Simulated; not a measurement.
# In on the Ca site in CaO: how the atoms around it move

In on the Ca site in CaO, a crystal with space group Fm3̄m: charge state −1, in a supercell of 54 atoms. The atoms were relaxed with r²SCAN.

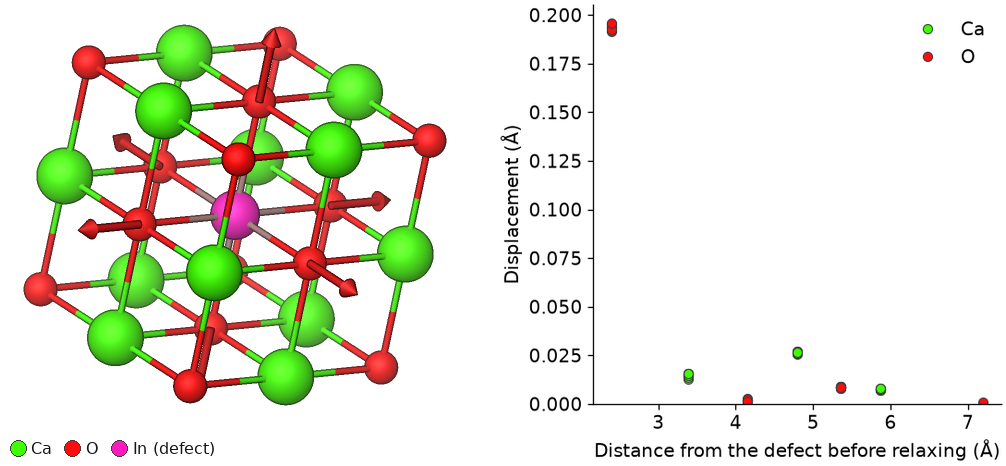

Left: the surroundings of the defect before relaxing, with arrows 8 times as long as the displacements. Right: how far each other atom moves.

The nearest neighbours of the In atom are six O. Their distance from it grows from 2.40 to 2.59 Å on average. The largest displacement of another atom is 0.20 Å; beyond 5.1 Å, half the shortest distance between a defect and its periodic image, no atom moves by more than 0.01 Å.

Cost of the run (relaxation of atoms, r2SCAN, Ca26InO27, 54 atoms, charge -1, k-mesh 1×1×1, cutoff 500 eV): 92 s of wall time on 4 threads of Arm Neoverse V1, shared host.
